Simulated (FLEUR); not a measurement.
**Collinear magnetic orders of EuO with FLEUR**

Does EuO prefer parallel or opposed moments?

Method: LDA (VWN) with U = 4.02 eV, J = 0.7 eV on Eu f; all-electron FLAPW, Dirac cores, scalar-relativistic bands, in FLEUR MaX-R8.1.

## 1. Set-up

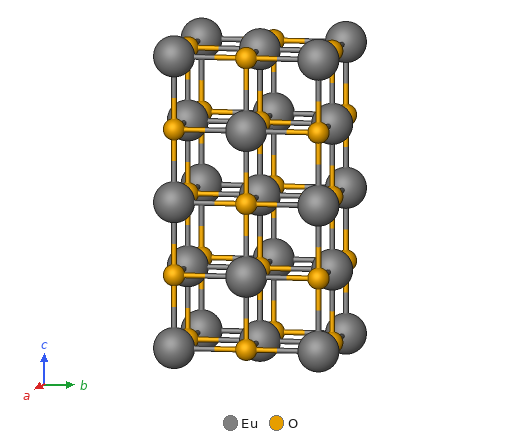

Start, viewed slightly off an axis; europium grey, oxygen orange. 1×1×2 cells are drawn. This picture shows the conventional cell, with its axes. Some periodic images of atoms are drawn too.

## 2. Run 1 (ferro +)

The parallel start comes first: it shows whether parallel moments hold. The U counters the self-interaction that shrinks the moments of a localised shell.

The file n_mmp_mat seeds the f occupations with whole cubic orbitals by Hund's first rule, so that the U acts from the first pass. inpgen writes inp.xml from crystal.txt; cutoffs, mixing, functional, smearing and local orbitals are then set in the file. The k list default-1 (kpts.xml, not shown) is a Γ-centred 8×8×8 mesh; where the ranks do not divide the number of points, some are split in two of half the weight.

File inp.xml:

```
<?xml version="1.0" encoding="UTF-8" standalone="no"?>
<fleurInput fleurInputVersion="0.39">
   <comment>
      EuO
   </comment>
   <calculationSetup>
      <cutoffs Kmax="3.6" Gmax="10.8" GmaxXC="10.8" numbands="0"/>
      <scfLoop itmax="130" minDistance="0.0001" maxIterBroyd="15" imix="Anderson" alpha="0.05" precondParam="0.0" spinf="2.0" sdNocoIR="T"/>
      <coreElectrons ctail="T" frcor="F" kcrel="0" coretail_lmax="0"/>
      <xcFunctional name="vwn" relativisticCorrections="F"/>
      <magnetism jspins="2"/>
      <soc l_soc="F" theta="0.0" phi="0.0" spav="F"/>
      <expertModes spex="0" secvar="F"/>
      <geometryOptimization l_f="F" forcealpha="1.0" forcemix="BFGS" epsdisp="0.00001" epsforce="0.00001"/>
      <ldaU l_linMix="F" mixParam="0.05" spinf="1.0"/>
   </calculationSetup>
   <cell>
      <bzIntegration valenceElectrons="23.0" mode="hist" fermiSmearingEnergy="0.00110248">
         <kPointListSelection listName="default-1"/>
         <xi:include xmlns:xi="http://www.w3.org/2001/XInclude" href="kpts.xml"> </xi:include>
      </bzIntegration>
      <xi:include xmlns:xi="http://www.w3.org/2001/XInclude" href="sym.xml"> </xi:include>
      <bulkLattice scale="1.0">
         <bravaisMatrix>
            <row-1>    0.0000000000000000     4.8602811061649698     4.8602811061649698</row-1>
            <row-2>    4.8602811061649698     0.0000000000000000     4.8602811061649698</row-2>
            <row-3>    4.8602811061649698     4.8602811061649698     0.0000000000000000</row-3>
         </bravaisMatrix>
      </bulkLattice>
   </cell>
   <atomSpecies>
      <species name="Europium (7.000" element="Eu" atomicNumber="63">
         <mtSphere radius="2.8" gridPoints="925" logIncrement="0.014"/>
         <atomicCutoffs lmax="10" lnonsphr="8"/>
         <electronConfig flipSpins="F">
            <coreConfig>(1s1/2) (2s1/2) (2p1/2) (2p3/2) (3s1/2) (3p1/2) (3p3/2) (4s1/2) (3d3/2) (3d5/2) (4p1/2) (4p3/2) (4d3/2) (4d5/2)</coreConfig>
            <valenceConfig>(5s1/2) (5p1/2) (5p3/2) (6s1/2) (4f5/2) (4f7/2)</valenceConfig>
            <stateOccupation state="(4f5/2)" spinUp="3.0" spinDown="0.0"/>
            <stateOccupation state="(4f7/2)" spinUp="4.0" spinDown="0.0"/>
         </electronConfig>
         <energyParameters s="6" p="6" d="5" f="4"/>
         <ldaU l="3" U="4.02" J="0.7" l_amf="F"/>
         <lo type="SCLO" l="0" n="5" eDeriv="0"/>
         <lo type="SCLO" l="1" n="5" eDeriv="0"/>
      </species>
      <species name="Oxygen (O)" element="O" atomicNumber="8">
         <mtSphere radius="1.71" gridPoints="565" logIncrement="0.019"/>
         <atomicCutoffs lmax="6" lnonsphr="4"/>
         <electronConfig flipSpins="F">
            <coreConfig>(1s1/2)</coreConfig>
            <valenceConfig>(2s1/2) (2p1/2) (2p3/2)</valenceConfig>
            <stateOccupation state="(2p1/2)" spinUp="0.666667" spinDown="0.666667"/>
            <stateOccupation state="(2p3/2)" spinUp="1.333333" spinDown="1.333333"/>
         </electronConfig>
         <energyParameters s="2" p="2" d="3" f="4"/>
      </species>
   </atomSpecies>
   <atomGroups>
      <atomGroup species="Europium (7.000">
         <relPos label="                   1">.0000000000 .0000000000 .0000000000</relPos>
         <force calculate="T" relaxXYZ="TTT"/>
      </atomGroup>
      <atomGroup species="Oxygen (O)">
         <relPos label="                   2">1.000/2.000 1.000/2.000 1.000/2.000</relPos>
         <force calculate="T" relaxXYZ="TTT"/>
      </atomGroup>
   </atomGroups>
   <output dos="F" band="F" slice="F">
      <bandDOS minEnergy="-.5*Htr" maxEnergy="0.5*Htr" sigma="0.015" storeEVData="T"/>
      <plotting iplot="0" polar="F">
         <plot TwoD="T" vec1="  1.0  0.0  0.0" vec2="  0.0  1.0  0.0" vec3="  0.0  0.0  1.0" zero="  0.0  0.0  0.0" file="plot"/>
      </plotting>
      <moessbauerParams electricFieldGradient="F" isomerShift="F" coreHyperfine="F" valenceHyperfine="F"/>
   </output>
</fleurInput>
```

File crystal.txt:

```
EuO
&input film=F cartesian=F /
0.00000000000  2.57195000000  2.57195000000
2.57195000000  0.00000000000  2.57195000000
2.57195000000  2.57195000000  0.00000000000
1.8897261246
1.0 1.0 1.0

2
63 0.00000000000  0.00000000000  0.00000000000 : 7.000
8 0.50000000000  0.50000000000  0.50000000000

&kpt div1=8 div2=8 div3=8 gamma=T /
```

The run is started by

```console
$ OMP_NUM_THREADS=1 inpgen -f crystal.txt > inpgen.log  # inp.xml is then edited as shown
$ OMP_NUM_THREADS=1 mpirun -n 4 fleur_MPI > fleur.log
```

What it wrote:

```text
Welcome to FLEUR        (www.flapw.de)
      MaX-Release 8.1          (www.max-centre.eu)

 ========== k-point set info ==========
 Selected k-point list: default-1
 k-point list type: mesh
 0 x 0 x 0
 Number of k points: 32

 ------------Calculation Setup---------------------------
 Number of MPI-tasks      :            4
 Number of PE/node        :            4
 Number of OMP-threads    :            1
 k-points in parallel     :            4
 pe's per k-point         :            1
 No of k-point loops      :            8
 Eigenvalue solver        :       lapack
 Number of basis functions:          202
 Approximate size of matrices (H+S) per k-point:         0.001 GB
 --------------------------------------------------------
 Iteration:     1   Distance:      23.43378368 me/bohr^3
 Iteration:     2   Distance:      16.83637831 me/bohr^3
 Iteration:     3   Distance:       9.35247374 me/bohr^3
 Iteration:     4   Distance:       6.32012550 me/bohr^3
 Iteration:     5   Distance:       5.56860371 me/bohr^3
 Iteration:     6   Distance:       4.50528908 me/bohr^3
 Iteration:     7   Distance:       1.33470174 me/bohr^3
 Iteration:     8   Distance:       1.45044396 me/bohr^3
 Iteration:     9   Distance:       0.90466847 me/bohr^3
 Iteration:    10   Distance:       0.21168606 me/bohr^3
 Iteration:    11   Distance:       0.08228478 me/bohr^3
 Iteration:    12   Distance:       0.07352502 me/bohr^3
 Iteration:    13   Distance:       0.01422733 me/bohr^3
 Iteration:    14   Distance:       0.01134132 me/bohr^3
 Iteration:    15   Distance:       0.00175806 me/bohr^3
 Iteration:    16   Distance:       0.00146477 me/bohr^3
 Iteration:    17   Distance:       0.00074925 me/bohr^3
 Iteration:    18   Distance:       0.00034005 me/bohr^3
 Iteration:    19   Distance:       0.00010549 me/bohr^3
 Iteration:    20   Distance:       0.00004306 me/bohr^3

 ********************************************************************
 Run finished successfully
 Stop message:
   all done
 ********************************************************************

--- out.xml (last complete iteration) ---
<iteration numberForCurrentRun="   20" overallNumber="   20">
         [... left out ...]
         <bandgap value="0.0233955317" units="eV"/>
         <sumValenceSingleParticleEnergies value="-1.7088364595" units="Htr"/>
         <FermiEnergy value="0.3211014224" units="Htr"/>
         <valenceDensity>
            <mtCharges spin="1">
               <mtCharge atomType="1" total="11.0850277" s="1.0489954" p="2.9528760" d="0.2705293" f="6.8034702"/>
               <mtCharge atomType="2" total="2.6434071" s="0.8224037" p="1.8153792" d="0.0048257" f="0.0006739"/>
            </mtCharges>
            <mtCharges spin="2">
               <mtCharge atomType="1" total="4.1817685" s="1.0400902" p="2.9201075" d="0.1724565" f="0.0399315"/>
               <mtCharge atomType="2" total="2.7334762" s="0.8280487" p="1.9032729" d="0.0017628" f="0.0003206"/>
            </mtCharges>
            <spinDependentCharge spin="1" total="15.0000000" interstitial="1.2715651" mtSpheres="13.7284349"/>
            <spinDependentCharge spin="2" total="8.0000000" interstitial="1.0847553" mtSpheres="6.9152447"/>
            <totalCharge value="23.0000000000"/>
         </valenceDensity>
         [... left out ...]
         <allElectronCharges>
            <spinDependentCharge spin="1" total="39.0000000" interstitial="1.2715741" mtSpheres="37.7284259"/>
            <spinDependentCharge spin="2" total="32.0000000" interstitial="1.0847662" mtSpheres="30.9152338"/>
            <totalCharge value="70.9999999921"/>
         </allElectronCharges>
         <magneticMomentsInMTSpheres units="muBohr">
            <globalMagMoment atomType="1" vec="0.00000   0.00000   6.90326"/>
            <localMagMoment atomType="1" vec="0.00000   0.00000   6.90326"/>
            <globalMagMoment atomType="2" vec="0.00000   0.00000  -0.09007"/>
            <localMagMoment atomType="2" vec="0.00000   0.00000  -0.09007"/>
         </magneticMomentsInMTSpheres>
         <moessbauerParams unitsHFF="kG" unitsIS="e/bohr^3" unitsEFG="Htr/bohr^2">
         </moessbauerParams>
         <totalEnergy value="   -10920.0545629455" units="Htr">
            <sumOfEigenvalues value="    -6702.9648899859">
               <coreElectrons value="-6701.2560535265"/>
               <valenceElectrons value="-1.7088364595"/>
            </sumOfEigenvalues>
            <densityCoulombPotentialIntegral value="-18242.9640090604"/>
            <densityEffectivePotentialIntegral value="-18567.1651370346"/>
            <chargeDenXCDenIntegral value="-244.3860806544"/>
            <FockExchangeEnergyValence value="0.0000000000"/>
            <FockExchangeEnergyCore value="0.0000000000"/>
            <atomTypeDependentContributions atomType="1">
               <electronNucleiInteractionDifferentMTs value="13299.1341281871"/>
               <MadelungTerm value="-28.5756317361"/>
            </atomTypeDependentContributions>
            <atomTypeDependentContributions atomType="2">
               <electronNucleiInteractionDifferentMTs value="88.1794688336"/>
               <MadelungTerm value="-2.9009204624"/>
            </atomTypeDependentContributions>
            <dftUCorrection value="-0.4034244096"/>
            <tkbTimesEntropy value="0.0000490559"/>
            <freeEnergy value="-10920.0546120014"/>
            <extrapolationTo0K value="-10920.0545874734"/>
         </totalEnergy>
         <ldaUDensityMatrix>
            <densityMatrixFor spin="1" atomType="1" uIndex="1" l="3" U="4.02000000" J="0.70000000">
               (+0.97293,+0.00000) (+0.00000,+0.00000) (+0.00000,+0.00000) (+0.00000,+0.00000) (-0.00360,+0.00000) (+0.00000,+0.00000) (+0.00000,+0.00000)
               (+0.00000,+0.00000) (+0.96895,+0.00000) (+0.00000,+0.00000) (+0.00000,+0.00000) (+0.00000,+0.00000) (+0.00862,+0.00000) (+0.00000,+0.00000)
               (+0.00000,+0.00000) (+0.00000,+0.00000) (+0.97479,+0.00000) (+0.00000,+0.00000) (+0.00000,+0.00000) (+0.00000,+0.00000) (-0.00360,+0.00000)
               (+0.00000,+0.00000) (+0.00000,+0.00000) (+0.00000,+0.00000) (+0.97014,+0.00000) (+0.00000,+0.00000) (+0.00000,+0.00000) (+0.00000,+0.00000)
               (-0.00360,+0.00000) (+0.00000,+0.00000) (+0.00000,+0.00000) (+0.00000,+0.00000) (+0.97479,+0.00000) (+0.00000,+0.00000) (+0.00000,+0.00000)
               (+0.00000,+0.00000) (+0.00862,+0.00000) (+0.00000,+0.00000) (+0.00000,+0.00000) (+0.00000,+0.00000) (+0.96895,+0.00000) (+0.00000,+0.00000)
               (+0.00000,+0.00000) (+0.00000,+0.00000) (-0.00360,+0.00000) (+0.00000,+0.00000) (+0.00000,+0.00000) (+0.00000,+0.00000) (+0.97293,+0.00000)
            </densityMatrixFor>
            <densityMatrixFor spin="2" atomType="1" uIndex="1" l="3" U="4.02000000" J="0.70000000">
               (+0.00756,+0.00000) (+0.00000,+0.00000) (+0.00000,+0.00000) (+0.00000,+0.00000) (+0.00358,+0.00000) (+0.00000,+0.00000) (+0.00000,+0.00000)
               (+0.00000,+0.00000) (+0.00153,+0.00000) (+0.00000,+0.00000) (+0.00000,+0.00000) (+0.00000,+0.00000) (+0.00141,+0.00000) (+0.00000,+0.00000)
               (+0.00000,+0.00000) (+0.00000,+0.00000) (+0.00571,+0.00000) (+0.00000,+0.00000) (+0.00000,+0.00000) (+0.00000,+0.00000) (+0.00358,+0.00000)
               (+0.00000,+0.00000) (+0.00000,+0.00000) (+0.00000,+0.00000) (+0.01033,+0.00000) (+0.00000,+0.00000) (+0.00000,+0.00000) (+0.00000,+0.00000)
               (+0.00358,+0.00000) (+0.00000,+0.00000) (+0.00000,+0.00000) (+0.00000,+0.00000) (+0.00571,+0.00000) (+0.00000,+0.00000) (+0.00000,+0.00000)
               (+0.00000,+0.00000) (+0.00141,+0.00000) (+0.00000,+0.00000) (+0.00000,+0.00000) (+0.00000,+0.00000) (+0.00153,+0.00000) (+0.00000,+0.00000)
               (+0.00000,+0.00000) (+0.00000,+0.00000) (+0.00358,+0.00000) (+0.00000,+0.00000) (+0.00000,+0.00000) (+0.00000,+0.00000) (+0.00756,+0.00000)
            </densityMatrixFor>
         </ldaUDensityMatrix>
         <ldaUDensityMatrixConvergence>
            <distance spin="1" distance="0.000000"/>
            <distance spin="2" distance="0.000000"/>
         </ldaUDensityMatrixConvergence>
         <densityConvergence units="me/bohr^3">
            <chargeDensity spin="1" distance="0.0000261470"/>
            <chargeDensity spin="2" distance="0.0000223675"/>
            <overallChargeDensity distance="0.0000226744"/>
            <spinDensity distance="0.0000430560"/>
         </densityConvergence>
      </iteration>
```

Elapsed: 14 s, on 4 MPI ranks of Arm Neoverse N1, shared host; peak memory 0.2 GiB; 57 s of CPU time.

Spin moment in the muffin-tin sphere by atom:

| atom | spin moment in the muffin-tin sphere (μB) |
| --- | --- |
| Eu1 | 6.90 |
| O2 | -0.09 |

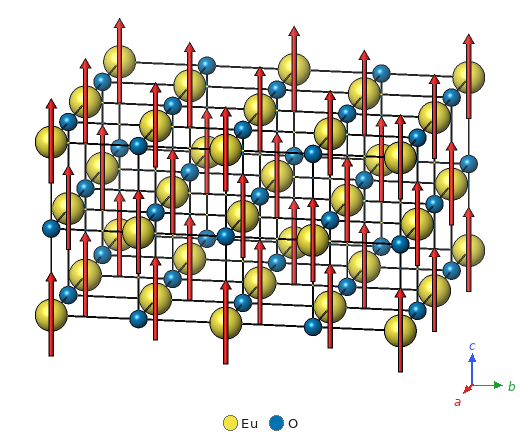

Spin moment in the muffin-tin sphere as arrows, the longest 6.90 μB. Up and down stand for the sign. Arrows give size and sign along the axis of quantisation, drawn up and down the page. 2×2×1 conventional cells are drawn. Some periodic images of atoms are drawn too.

This step gave:

| Item | Value |
| --- | --- |
| free energy | -297149.8239 eV |
| program's band gap on this mesh (in a metal only a level spacing) | 0.02340 eV |
| magnetization | 7 μB |
| final state | ferromagnetic, with opposed induced moments |

After 20 cycles the largest moment stands at 6.90 μB.

[end of part 1 of 2]

[Logs and program files are shortened in this print: banners, set-up blocks, solver, clock and traceback lines can be left out without a mark of their own.]

[Logs are printed without paths, hosts, clocks, repeated set-up lines and the standing remarks that a program may print on its own settings, such as how far it seeks lower states.]

[Hosts, paths, dates, database ids (printed as entryN), source tags and the programs' standing remarks are cut or masked in the printed files.]

[Where a cell is said to come from a database of computed structures, the database is the Materials Project.]
